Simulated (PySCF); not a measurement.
# Pu⁸⁹⁺: ionisation energy in even-tempered 18s13p5d5f4g

Wanted: the ionisation energy of plutonium, up a ladder of methods.

The numbers are computed with PySCF 2.14.0 (unrestricted determinants in a Gaussian basis, no spin-orbit coupling in the energies), except any that are marked as measured or tabulated.

## Step 1: What is computed

* Element: plutonium (Z = 94)
* Basis: an uncontracted even-tempered set (18 s from 78 bohr⁻², ratio 2.2; 13 p from 100 bohr⁻², ratio 2.2; 5 d from 370 bohr⁻², ratio 2.4; 5 f from 560 bohr⁻², ratio 2.4; 4 g from 840 bohr⁻², ratio 2.4)
* Hamiltonian: the spin-free X2C one-electron Hamiltonian (Gaussian nucleus)
* State 1: Pu⁸⁹⁺: [He] 2s2 2p1, 2P determinant
* Needed too, but not shown: Pu⁸⁸⁺ [He] 2s2 2p2 (3P)
* Methods: UHF, LDA, PBE, PBE0, r2SCAN, TPSS, PBEsol, MP2
* Core shells frozen in the correlated runs: all electrons: nothing (for Pu⁸⁹⁺)

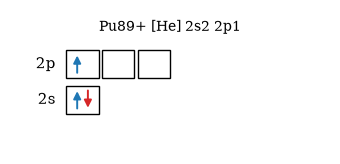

The shells outside the core, filled by Hund's rule for the drawing.

The runs were made by one driver on top of PySCF. The scripts below sum up each run's settings (the driver also hands on starting orbitals that pick excited configurations, and frozen orbitals as a list rather than a count), and the logs come from the driver's own runs. The driver starts from symmetry-adapted Hartree-Fock orbitals, holds the occupation by maximum overlap and uses a logarithmic radial grid for functionals, so a plain start would take other cycles.

The integrals over 153 functions and the set-up took 1.3 s of CPU time.

## Step 2: Pu⁸⁹⁺, method by method

**UHF**

input.py

```python
from pyscf import gto, scf, dft, mp, cc
mol = gto.M(atom="Pu 0 0 0", charge=89, spin=1, symmetry="D2h",
            basis=gto.etbs([(0, 18, 78, 2.2), (1, 13, 100, 2.2), (2, 5, 370, 2.4), (3, 5, 560, 2.4), (4, 4, 840, 2.4)]),
            nucmod="G")
mf = scf.UHF(mol).sfx2c1e()
mf.irrep_nelec = {'Ag': (2, 2), 'B2u': (1, 0)}
mf.kernel()
```

What it wrote:

```text
damping factor = 0
level_shift factor = 0
DIIS = <class 'pyscf.scf.diis.CDIIS'>
diis_start_cycle = 1
diis_space = 10
diis_damp = 0
SCF conv_tol = 1e-09
SCF conv_tol_grad = None
number electrons alpha = 3  beta = 2
cycle= 1 E= -13771.0800085492  delta_E= -0.00446  |g|= 0.0354  |ddm|= 0.00165
cycle= 2 E= -13771.0800095836  delta_E= -1.03e-06  |g|= 0.000562  |ddm|= 2.92e-05
cycle= 3 E= -13771.0800095838  delta_E= -2.78e-10  |g|= 9.02e-07  |ddm|= 5.1e-07
converged SCF energy = -13771.0800095838  <S^2> = 0.75000836  2S+1 = 2.0000084
```

CPU time 17 s on a shared host, the integrals not counted.

Orbital energies by shell (radii are means over both spins):

```
shell  electrons  mean orbital energy (eV)  spread (eV)  rms radius (bohr)
 1s α          1                 -134782.0            0             0.0147
 1s β          1                 -134738.8            0             0.0147
 2s α          1                  -33821.0            0             0.0579
 2s β          1                  -33731.7            0             0.0579
 2p α          1                  -30149.9            0             0.0541
```

⟨S²⟩ = 0.750, ⟨L²⟩ = 2.00.

Spin-orbit constants on these orbitals (cm⁻¹; bare nucleus, screened nucleus, mean field): 2p 21860000, 21390000, 21340000. To first order in LS coupling the lowest level has J = 1/2 and lies 2650 eV below the centre of the term.

Spin-orbit coupling, absent here, splits the open shell strongly.

**LDA**

input.py, as changed from the run before:

```diff
@@ -4,3 +4,3 @@
             nucmod="G")
-mf = scf.UHF(mol).sfx2c1e()
+mf = dft.UKS(mol, xc="LDA,VWN").sfx2c1e()
 mf.irrep_nelec = {'Ag': (2, 2), 'B2u': (1, 0)}
```

What it wrote:

```text
damping factor = 0
level_shift factor = 0
DIIS = <class 'pyscf.scf.diis.CDIIS'>
diis_start_cycle = 1
diis_space = 10
diis_damp = 0
SCF conv_tol = 1e-09
SCF conv_tol_grad = None
number electrons alpha = 3  beta = 2
XC functionals = LDA,VWN
    P. A. M. Dirac.,  Math. Proc. Cambridge Philos. Soc. 26, 376 (1930)
    F. Bloch.,  Z. Phys. 57, 545 (1929)
    S. H. Vosko, L. Wilk, and M. Nusair.,  Can. J. Phys. 58, 1200 (1980)
cycle= 1 E= -13759.875765456  delta_E= -0.016  |g|= 0.0679  |ddm|= 0.00316
cycle= 2 E= -13759.8757664584  delta_E= -1e-06  |g|= 0.00102  |ddm|= 3.65e-05
cycle= 3 E= -13759.8757664587  delta_E= -2.84e-10  |g|= 1.9e-06  |ddm|= 6.97e-07
converged SCF energy = -13759.8757664587  <S^2> = 0.75000227  2S+1 = 2.0000023
```

It used 0.7 s of CPU time after the integrals (shared host).

**PBE**

input.py, as changed from the run before:

```diff
@@ -4,3 +4,3 @@
             nucmod="G")
-mf = dft.UKS(mol, xc="LDA,VWN").sfx2c1e()
+mf = dft.UKS(mol, xc="PBE").sfx2c1e()
 mf.irrep_nelec = {'Ag': (2, 2), 'B2u': (1, 0)}
```

What it wrote:

```text
damping factor = 0
level_shift factor = 0
DIIS = <class 'pyscf.scf.diis.CDIIS'>
diis_start_cycle = 1
diis_space = 10
diis_damp = 0
SCF conv_tol = 1e-09
SCF conv_tol_grad = None
number electrons alpha = 3  beta = 2
XC functionals = PBE
    J. P. Perdew, K. Burke, and M. Ernzerhof.,  Phys. Rev. Lett. 77, 3865 (1996)
    J. P. Perdew, K. Burke, and M. Ernzerhof.,  Phys. Rev. Lett. 78, 1396 (1997)
    J. P. Perdew, K. Burke, and M. Ernzerhof.,  Phys. Rev. Lett. 77, 3865 (1996)
    J. P. Perdew, K. Burke, and M. Ernzerhof.,  Phys. Rev. Lett. 78, 1396 (1997)
cycle= 1 E= -13774.6824418271  delta_E= -0.0208  |g|= 0.0357  |ddm|= 0.00321
cycle= 2 E= -13774.6824420319  delta_E= -2.05e-07  |g|= 0.000378  |ddm|= 1.54e-05
cycle= 3 E= -13774.6824420319  delta_E= -4.37e-11  |g|= 3.1e-06  |ddm|= 2.36e-07
converged SCF energy = -13774.6824420319  <S^2> = 0.75000338  2S+1 = 2.0000034
```

It used 0.79 s of CPU time after the integrals (shared host).

**PBE0**

input.py, as changed from the run before:

```diff
@@ -4,3 +4,3 @@
             nucmod="G")
-mf = dft.UKS(mol, xc="PBE").sfx2c1e()
+mf = dft.UKS(mol, xc="PBE0").sfx2c1e()
 mf.irrep_nelec = {'Ag': (2, 2), 'B2u': (1, 0)}
```

What it wrote:

```text
damping factor = 0
level_shift factor = 0
DIIS = <class 'pyscf.scf.diis.CDIIS'>
diis_start_cycle = 1
diis_space = 10
diis_damp = 0
SCF conv_tol = 1e-09
SCF conv_tol_grad = None
number electrons alpha = 3  beta = 2
XC functionals = PBE0
    C. Adamo and V. Barone.,  J. Chem. Phys. 110, 6158 (1999)
    M. Ernzerhof and G. E. Scuseria.,  J. Chem. Phys. 110, 5029 (1999)
cycle= 1 E= -13773.8096888708  delta_E= -0.013  |g|= 0.0271  |ddm|= 0.00255
cycle= 2 E= -13773.8096891031  delta_E= -2.32e-07  |g|= 0.000226  |ddm|= 1.45e-05
cycle= 3 E= -13773.8096891032  delta_E= -2.73e-11  |g|= 2.39e-06  |ddm|= 1.44e-07
converged SCF energy = -13773.8096891032  <S^2> = 0.7500044  2S+1 = 2.0000044
```

CPU time 3.3 s on a shared host, the integrals not counted.

**r2SCAN**

input.py, as changed from the run before:

```diff
@@ -4,3 +4,3 @@
             nucmod="G")
-mf = dft.UKS(mol, xc="PBE0").sfx2c1e()
+mf = dft.UKS(mol, xc="R2SCAN").sfx2c1e()
 mf.irrep_nelec = {'Ag': (2, 2), 'B2u': (1, 0)}
```

What it wrote:

```text
damping factor = 0
level_shift factor = 0
DIIS = <class 'pyscf.scf.diis.CDIIS'>
diis_start_cycle = 1
diis_space = 10
diis_damp = 0
SCF conv_tol = 1e-09
SCF conv_tol_grad = None
number electrons alpha = 3  beta = 2
XC functionals = R2SCAN
    J. W. Furness, A. D. Kaplan, J. Ning, J. P. Perdew, and J. Sun.,  J. Phys. Chem. Lett. 11, 8208-8215 (2020)
    J. W. Furness, A. D. Kaplan, J. Ning, J. P. Perdew, and J. Sun.,  J. Phys. Chem. Lett. 11, 9248-9248 (2020)
    J. W. Furness, A. D. Kaplan, J. Ning, J. P. Perdew, and J. Sun.,  J. Phys. Chem. Lett. 11, 8208-8215 (2020)
    J. W. Furness, A. D. Kaplan, J. Ning, J. P. Perdew, and J. Sun.,  J. Phys. Chem. Lett. 11, 9248-9248 (2020)
cycle= 1 E= -13773.2143450514  delta_E= -0.0116  |g|= 0.0316  |ddm|= 0.00412
cycle= 2 E= -13773.2143453171  delta_E= -2.66e-07  |g|= 0.000228  |ddm|= 1.69e-05
cycle= 3 E= -13773.2143453172  delta_E= -3.09e-11  |g|= 2.49e-06  |ddm|= 1.32e-07
converged SCF energy = -13773.2143453172  <S^2> = 0.7500063  2S+1 = 2.0000063
```

CPU time 2.1 s on a shared host, the integrals not counted.

**TPSS**

input.py, as changed from the run before:

```diff
@@ -4,3 +4,3 @@
             nucmod="G")
-mf = dft.UKS(mol, xc="R2SCAN").sfx2c1e()
+mf = dft.UKS(mol, xc="TPSS").sfx2c1e()
 mf.irrep_nelec = {'Ag': (2, 2), 'B2u': (1, 0)}
```

What it wrote:

```text
damping factor = 0
level_shift factor = 0
DIIS = <class 'pyscf.scf.diis.CDIIS'>
diis_start_cycle = 1
diis_space = 10
diis_damp = 0
SCF conv_tol = 1e-09
SCF conv_tol_grad = None
number electrons alpha = 3  beta = 2
XC functionals = TPSS
    J. Tao, J. P. Perdew, V. N. Staroverov, and G. E. Scuseria.,  Phys. Rev. Lett. 91, 146401 (2003)
    J. P. Perdew, J. Tao, V. N. Staroverov, and G. E. Scuseria.,  J. Chem. Phys. 120, 6898 (2004)
    J. Tao, J. P. Perdew, V. N. Staroverov, and G. E. Scuseria.,  Phys. Rev. Lett. 91, 146401 (2003)
    J. P. Perdew, J. Tao, V. N. Staroverov, and G. E. Scuseria.,  J. Chem. Phys. 120, 6898 (2004)
cycle= 1 E= -13774.5596720224  delta_E= -0.0126  |g|= 0.033  |ddm|= 0.00362
cycle= 2 E= -13774.5596722479  delta_E= -2.26e-07  |g|= 0.000308  |ddm|= 1.7e-05
cycle= 3 E= -13774.5596722479  delta_E= -1.82e-11  |g|= 3.54e-06  |ddm|= 1.98e-07
converged SCF energy = -13774.5596722479  <S^2> = 0.75000456  2S+1 = 2.0000046
```

CPU time 2.1 s on a shared host, the integrals not counted.

**PBEsol**

input.py, as changed from the run before:

```diff
@@ -4,3 +4,3 @@
             nucmod="G")
-mf = dft.UKS(mol, xc="TPSS").sfx2c1e()
+mf = dft.UKS(mol, xc="PBEsol").sfx2c1e()
 mf.irrep_nelec = {'Ag': (2, 2), 'B2u': (1, 0)}
```

What it wrote:

```text
damping factor = 0
level_shift factor = 0
DIIS = <class 'pyscf.scf.diis.CDIIS'>
diis_start_cycle = 1
diis_space = 10
diis_damp = 0
SCF conv_tol = 1e-09
SCF conv_tol_grad = None
number electrons alpha = 3  beta = 2
XC functionals = PBEsol
    J. P. Perdew, A. Ruzsinszky, G. I. Csonka, O. A. Vydrov, G. E. Scuseria, L. A. Constantin, X. Zhou, and K. Burke.,  Phys. Rev. Lett. 100, 136406 (2008)
    J. P. Perdew, A. Ruzsinszky, G. I. Csonka, O. A. Vydrov, G. E. Scuseria, L. A. Constantin, X. Zhou, and K. Burke.,  Phys. Rev. Lett. 100, 136406 (2008)
cycle= 1 E= -13768.9531438063  delta_E= -0.0162  |g|= 0.0188  |ddm|= 0.00274
cycle= 2 E= -13768.9531439066  delta_E= -1e-07  |g|= 0.00018  |ddm|= 1.15e-05
cycle= 3 E= -13768.9531439066  delta_E= -7.28e-12  |g|= 2.64e-06  |ddm|= 1.66e-07
converged SCF energy = -13768.9531439066  <S^2> = 0.75000304  2S+1 = 2.000003
```

It used 0.78 s of CPU time after the integrals (shared host).

**MP2 (all electrons)**

input.py, as changed from the run before:

```diff
@@ -4,4 +4,5 @@
             nucmod="G")
-mf = dft.UKS(mol, xc="PBEsol").sfx2c1e()
+mf = scf.UHF(mol).sfx2c1e()
 mf.irrep_nelec = {'Ag': (2, 2), 'B2u': (1, 0)}
 mf.kernel()
+mp.UMP2(mf, frozen=[[145, 146, 147, 148, 149, 150, 151, 152], [145, 146, 147, 148, 149, 150, 151, 152]]).kernel()
```

This step left no log, only its results.

CPU time 3 s on a shared host, the integrals not counted.

With 5 electrons correlated, the MP2 correlation energy is -0.26361 hartree (-0.01617 same spin, -0.24743 opposite spin); the SCS form gives -0.30231. Largest pairs of shells: 2s-2s -0.0911, 1s-1s -0.0841, 2s-2p -0.0426, 1s-2s -0.0343, 1s-2p -0.0116.

At this charge the one-electron X2C treatment keeps the bare 1/r₁₂, with no two-electron picture change or Breit term, which inflates the 1s pair energies well beyond their four-component values.

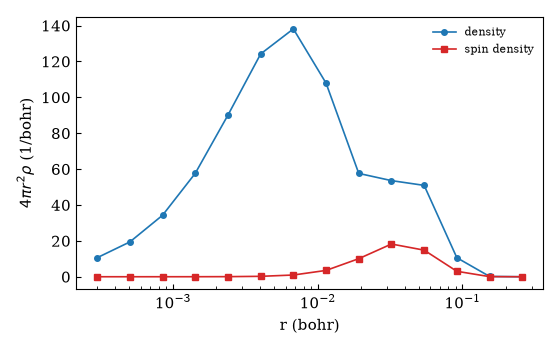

Radial density 4πr²ρ of Pu⁸⁹⁺ at UHF, without picture-change correction, at 14 stored radii joined by straight lines.

## Step 3: Differences of total energies

Ionisation energy: Pu⁸⁸⁺ [He] 2s2 2p2 (3P) → Pu⁸⁹⁺ [He] 2s2 2p1 (2P).

```
                 method  value (eV)  less the reference (eV)
                    UHF     29691.2                  -3108.8
                    LDA     29679.1                  -3120.9
                    PBE     29688.1                  -3111.9
                   PBE0     29689.2                  -3110.8
                 r2SCAN     29697.1                  -3102.9
                   TPSS     29689.1                  -3110.9
                 PBEsol     29682.9                  -3117.1
    MP2 (all electrons)     29691.7                  -3108.3
SCS-MP2 (all electrons)     29691.4                  -3108.6
```

Reference: 32800 ± 300 eV (theoretical estimate listed by NIST; NIST Atomic Spectra Database, ionization energies). Spin-orbit coupling is strong in these open shells (close to jj coupling). The scalar numbers leave it out, so it can dominate the gap to the real levels. For this ion Breit and QED terms and the two-electron picture change, all absent here, are large against electron correlation.

The differences also use runs on Pu⁸⁸⁺ [He] 2s2 2p2 (3P), which are not shown here.

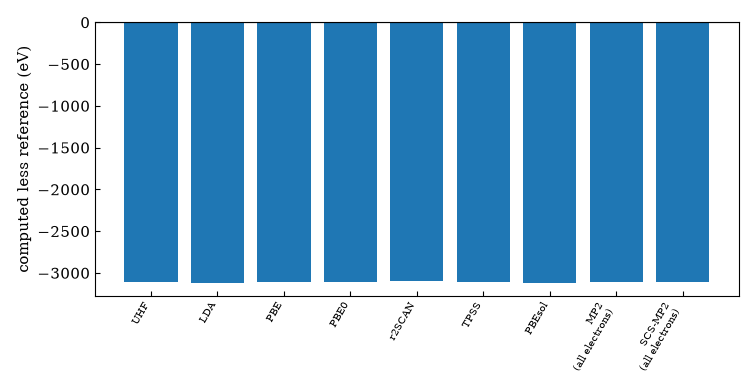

Computed less reference values by method, where the reference is not like for like or is itself uncertain.

## Step 4: What came out

| quantity | value |
| --- | --- |
| ionisation energy, Pu⁸⁸⁺ | UHF 29691.2, MP2 (all electrons) 29691.7 eV; reference 32800 ± 300 |

**Reading.** The methods span 18.061 eV, from LDA (29679.1) to r2SCAN (29697.1). The reference is uncertain or not like for like (spin-orbit coupling or other relativistic terms), so no ranking of close methods is drawn. All values hold for this basis alone; no basis-set limit was taken.
